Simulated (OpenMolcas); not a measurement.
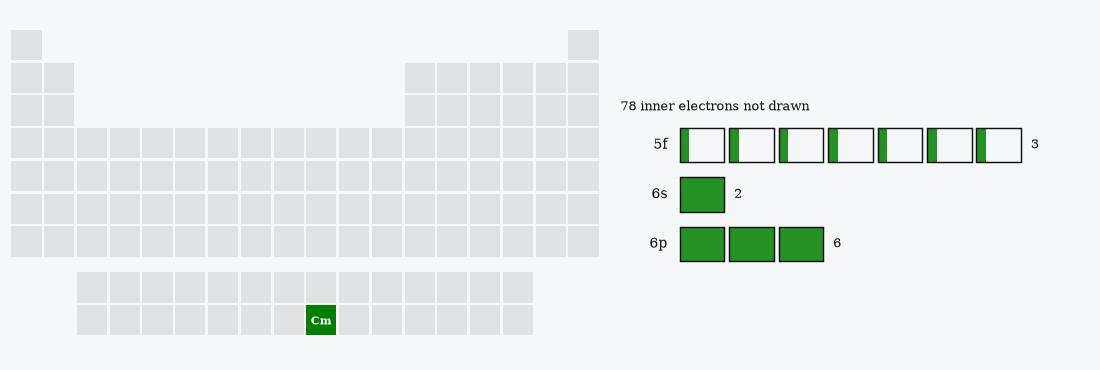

Left, the place of curium in the periodic table; right, the outer shells of the leading configuration of the lowest level: a box for each of the 2l + 1 orbitals, shaded by the share of the shell that is filled, with the electron count at the right.

**Multiconfigurational calculation for Cm⁷⁺**

- system: Cm⁷⁺.
- method: state-averaged SS-CASPT2, IPEA shift 0.25, imaginary shift 0.1 hartree, closed shells 6s 6p correlated, active space 3 electrons in the shell 5f, basis ANO-RCC-VDZP, DKH2 scalar Hamiltonian, spin-orbit coupling by RASSI with atomic mean-field integrals (OpenMolcas)

The input:
```
&GATEWAY
Coord
1

Cm 0.0 0.0 0.0
Basis=ANO-RCC-VDZP
Group=XYZ
NoMove
AngMom=0.0 0.0 0.0
AMFI
&SEWARD
&RASSCF
FileOrb=start.orb
Symmetry=2
Spin=4
nActEl=3 0 0
Inactive=21 22
Ras2=0 7
CIRoot=35 35 1
SDav=35
CIMx=300
Iter=120 100
PrWF=0.3
OrbListing=Nothing
MaxOrb=0
Atom
>>> COPY $Project.JobIph JOB001
&RASSCF
FileOrb=start.orb
Symmetry=2
Spin=2
nActEl=3 0 0
Inactive=21 22
Ras2=0 7
CIRoot=112 112 1
SDav=112
CIMx=300
Iter=120 100
PrWF=0.3
OrbListing=Nothing
MaxOrb=0
Atom
>>> COPY $Project.JobIph JOB002
&RASSI
NrOfJobIphs=2 35 105
1 2 3 4 5 6 7 8 9 10 11 12 13 14 15 16 17 18 19 20 21 22 23 24 25 26 27
28 29 30 31 32 33 34 35
1 2 3 4 5 6 7 8 9 10 11 12 13 14 15 16 17 18 19 20 21 22 23 24 25 26 27
28 29 30 31 32 33 34 35 36 37 38 39 40 41 42 43 44 45 46 47 48 49 50 51
52 53 54 55 56 57 58 59 60 61 62 63 64 65 66 67 68 69 70 71 72 73 74 75
76 77 78 79 80 81 82 83 84 85 86 87 88 89 90 91 92 93 94 95 96 97 98 99
100 101 102 103 104 105
IphNames
JOB001
JOB002
EJob
SpinOrbit
DIPRint=1.0
SOCoupling=1000.0
Subsets=2
MEES
Property=10
'ANGMOM' 1 'ANGMOM' 2 'ANGMOM' 3 'MLTPL  1' 1 'MLTPL  1' 2 'MLTPL  1' 3
'AMFI' 1 'AMFI' 2 'AMFI' 3 'MLTPL  2' 6
SOProperty=3
'ANGMOM' 1 'ANGMOM' 2 'ANGMOM' 3
>>> COPY JOB001 $Project.JobIph
&CASPT2
Multistate=35 1 2 3 4 5 6 7 8 9 10 11 12 13 14 15 16 17 18 19 20 21 22
23 24 25 26 27 28 29 30 31 32 33 34 35
Frozen=20 19
IPEA=0.25
Imaginary=0.1
MaxIter=60
WThr=0.0 0.3 0.05
PrWF=0.5
NoMix
>>> COPY JOB002 $Project.JobIph
&CASPT2
Multistate=105 1 2 3 4 5 6 7 8 9 10 11 12 13 14 15 16 17 18 19 20 21 22
23 24 25 26 27 28 29 30 31 32 33 34 35 36 37 38 39 40 41 42 43 44 45 46
47 48 49 50 51 52 53 54 55 56 57 58 59 60 61 62 63 64 65 66 67 68 69 70
71 72 73 74 75 76 77 78 79 80 81 82 83 84 85 86 87 88 89 90 91 92 93 94
95 96 97 98 99 100 101 102 103 104 105
NoMult
Frozen=20 19
IPEA=0.25
Imaginary=0.1
MaxIter=60
WThr=0.0 0.3 0.05
PrWF=0.5
NoMix
```

The file start.orb holds starting orbitals from an earlier step. A driver script formed the levels outside the program, from RASSI's spin-orbit matrix and the CASPT2 energies (for multi-state variants, the effective Hamiltonian), averaged over the components of each term or state. The log and the time are those of the CASPT2 step.

Run as:
```bash
OMP_NUM_THREADS=1 MOLCAS_MEM=2252 MOLCAS_PROJECT=a pymolcas a.inp > a.log  # once for each step of the input, in one work folder
```

Log (extracts):
```
--- CASPT2 ---
Orbital specifications:
      -----------------------

      Symmetry species                           1   2
                                                ag  au
      Frozen orbitals                           20  19
      Inactive orbitals                          1   3
      Active orbitals                            0   7
      Secondary orbitals                        21  13
      Deleted orbitals                           0   0
      Number of basis functions                 42  42
Type of calculation                        MS-CASPT2
      Fock operator                              state-specific
      IPEA shift                                 0.25
      Real shift                                 0.00
      Imaginary shift                            0.10
      The input orbitals will be transformed to quasi-canonical
Reference energy:      -31180.6825790202
      E2 (Non-variational):      -0.1976499003
      Shift correction:          -0.0001232377
      E2 (Variational):          -0.1977731380
      Total energy:          -31180.8803521582
      Residual norm:              0.0000001253
      Reference weight:           0.95642
      Contributions to the CASPT2 correlation energy
      Active & Virtual Only:         -0.0073687828
      One Inactive Excited:          -0.0728537494
      Two Inactive Excited:          -0.1174273681
Reference energy:      -31180.6825790202
      E2 (Non-variational):      -0.1978724049
      Shift correction:          -0.0001241437
      E2 (Variational):          -0.1979965486
      Total energy:          -31180.8805755688
      Residual norm:              0.0000001380
      Reference weight:           0.95629
      Contributions to the CASPT2 correlation energy
      Active & Virtual Only:         -0.0073930469
      One Inactive Excited:          -0.0730255382
      Two Inactive Excited:          -0.1174538197
::    CASPT2 Root  1     Total energy: -31180.88035216
::    CASPT2 Root  2     Total energy: -31180.88057557
::    CASPT2 Root  3     Total energy: -31180.87972148
::    CASPT2 Root  4     Total energy: -31180.87970658
::    CASPT2 Root  5     Total energy: -31180.87948064
::    CASPT2 Root  6     Total energy: -31180.88038669
::    CASPT2 Root  7     Total energy: -31180.88005994
::    CASPT2 Root  8     Total energy: -31180.88023957
::    CASPT2 Root  9     Total energy: -31180.87998348
::    CASPT2 Root 10     Total energy: -31180.87954957
::    CASPT2 Root 11     Total energy: -31180.88031900
::    CASPT2 Root 12     Total energy: -31180.87999560
::    CASPT2 Root 13     Total energy: -31180.87975060
::    CASPT2 Root 14     Total energy: -31180.83173365
::    CASPT2 Root 15     Total energy: -31180.83129060
::    CASPT2 Root 16     Total energy: -31180.83055827
::    CASPT2 Root 17     Total energy: -31180.83121997
::    CASPT2 Root 18     Total energy: -31180.83177468
::    CASPT2 Root 19     Total energy: -31180.83182461
::    CASPT2 Root 20     Total energy: -31180.83163545
::    CASPT2 Root 21     Total energy: -31180.83122179
::    CASPT2 Root 22     Total energy: -31180.79883698
::    CASPT2 Root 23     Total energy: -31180.79889635
::    CASPT2 Root 24     Total energy: -31180.79911659
::    CASPT2 Root 25     Total energy: -31180.79899739
::    CASPT2 Root 26     Total energy: -31180.79897644
::    CASPT2 Root 27     Total energy: -31180.79954594
::    CASPT2 Root 28     Total energy: -31180.79927221
::    CASPT2 Root 29     Total energy: -31180.79920014
::    CASPT2 Root 30     Total energy: -31180.79930098
--- CASPT2 ---
Orbital specifications:
      -----------------------

      Symmetry species                           1   2
                                                ag  au
      Frozen orbitals                           20  19
      Inactive orbitals                          1   3
      Active orbitals                            0   7
      Secondary orbitals                        21  13
      Deleted orbitals                           0   0
      Number of basis functions                 42  42
Type of calculation                        SS-CASPT2
      Fock operator                              state-specific
      IPEA shift                                 0.25
      Real shift                                 0.00
      Imaginary shift                            0.10
      The input orbitals will be transformed to quasi-canonical
Reference energy:      -31180.6167408948
      E2 (Non-variational):      -0.2056664772
      Shift correction:          -0.0001504479
      E2 (Variational):          -0.2058169251
      Total energy:          -31180.8225578198
      Residual norm:              0.0000001646
      Reference weight:           0.95286
      Contributions to the CASPT2 correlation energy
      Active & Virtual Only:         -0.0118049768
      One Inactive Excited:          -0.0759753972
      Two Inactive Excited:          -0.1178861032
Reference energy:      -31180.6167408948
      E2 (Non-variational):      -0.2057215771
      Shift correction:          -0.0001505835
      E2 (Variational):          -0.2058721606
      Total energy:          -31180.8226130553
      Residual norm:              0.0000001669
      Reference weight:           0.95282
      Contributions to the CASPT2 correlation energy
      Active & Virtual Only:         -0.0117931678
      One Inactive Excited:          -0.0760512156
      Two Inactive Excited:          -0.1178771937
::    CASPT2 Root  1     Total energy: -31180.82255782
::    CASPT2 Root  2     Total energy: -31180.82261306
::    CASPT2 Root  3     Total energy: -31180.82261370
::    CASPT2 Root  4     Total energy: -31180.82256302
::    CASPT2 Root  5     Total energy: -31180.82257689
::    CASPT2 Root  6     Total energy: -31180.82255914
::    CASPT2 Root  7     Total energy: -31180.82260680
::    CASPT2 Root  8     Total energy: -31180.82257716
::    CASPT2 Root  9     Total energy: -31180.82259327
::    CASPT2 Root 10     Total energy: -31180.82256228
::    CASPT2 Root 11     Total energy: -31180.82250033
::    CASPT2 Root 12     Total energy: -31180.80528630
::    CASPT2 Root 13     Total energy: -31180.80545277
::    CASPT2 Root 14     Total energy: -31180.80533598
::    CASPT2 Root 15     Total energy: -31180.80526708
::    CASPT2 Root 16     Total energy: -31180.80552279
::    CASPT2 Root 17     Total energy: -31180.80534135
::    CASPT2 Root 18     Total energy: -31180.80531343
::    CASPT2 Root 19     Total energy: -31180.80547476
::    CASPT2 Root 20     Total energy: -31180.80526464
::    CASPT2 Root 21     Total energy: -31180.78865886
::    CASPT2 Root 22     Total energy: -31180.78862907
::    CASPT2 Root 23     Total energy: -31180.78873927
::    CASPT2 Root 24     Total energy: -31180.78837920
::    CASPT2 Root 25     Total energy: -31180.78881029
::    CASPT2 Root 26     Total energy: -31180.78850187
::    CASPT2 Root 27     Total energy: -31180.78854412
::    CASPT2 Root 28     Total energy: -31180.78851483
::    CASPT2 Root 29     Total energy: -31180.78876400
::    CASPT2 Root 30     Total energy: -31180.78854340
```

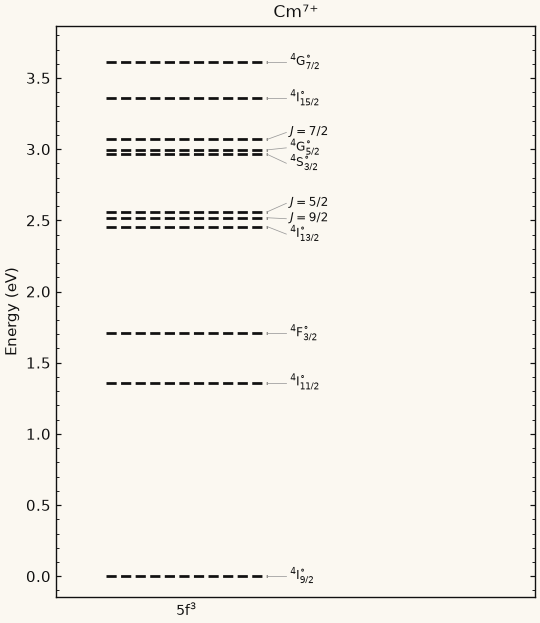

Level diagram of Cm VIII (Cm⁷⁺). The lowest level is 5f³ ⁴I°₉/₂. The first excited level, 5f³ ⁴I°₁₁/₂, lies at 1.36 eV. The ground term spreads over 3.36 eV in the order J = 9/2, 11/2, 13/2, 15/2, a normal multiplet. All levels drawn have odd parity, so no electric dipole line joins them. The leading LS term holds 64 % of a level on average, 79 % of the ground level. The ground level has g = 0.771. Spin-orbit coupling puts the ground level 2.43 eV below the lowest spin-free term.

```
Configuration                 Level  E (eV)
          5f³                ⁴I°₉/₂       0
          5f³               ⁴I°₁₁/₂   1.360
          5f³                ⁴F°₃/₂   1.705
          5f³               ⁴I°₁₃/₂   2.456
          5f³  J = 9/2 (odd, mixed)   2.518
          5f³  J = 5/2 (odd, mixed)   2.559
          5f³                ⁴S°₃/₂   2.964
          5f³                ⁴G°₅/₂   2.995
          5f³  J = 7/2 (odd, mixed)   3.068
          5f³               ⁴I°₁₅/₂   3.356
          5f³                ⁴G°₇/₂   3.611
```

Summary:

| quantity | value |
| --- | --- |
| outcome | converged; degenerate states are split by up to 496 cm⁻¹ |
| lowest level | 5f³ ⁴I°₉/₂ |
| first excited level | 5f³ ⁴I°₁₁/₂, 10,971 cm⁻¹ |
| energy of the lowest spin-free term | −31180.88001 hartree |
| energy of the lowest spin-orbit level | −31180.96926 hartree |
| CASPT2 correlation energy | −0.1974 hartree |
| largest spread among components of a term | 495.5 cm⁻¹ |
| lowest reference weight | 0.937 |
| hardware | 1 thread of Arm Neoverse V2, 24 GiB of memory available, shared host |
| wall time | 52 s |

Remarks:

The components of ²L°, which symmetry makes degenerate, are split by 496 cm⁻¹ in CASPT2, and those of 9 more by over 50 cm⁻¹. This is an artefact; the levels of such states rest on averages and are uncertain by about as much. The run is of multi-state type; this report uses its single-state energies. Caveats: small basis contracted for the neutral atom, rough for a high charge; listed ground configuration lies outside the active space; only configurations of the active space are included.
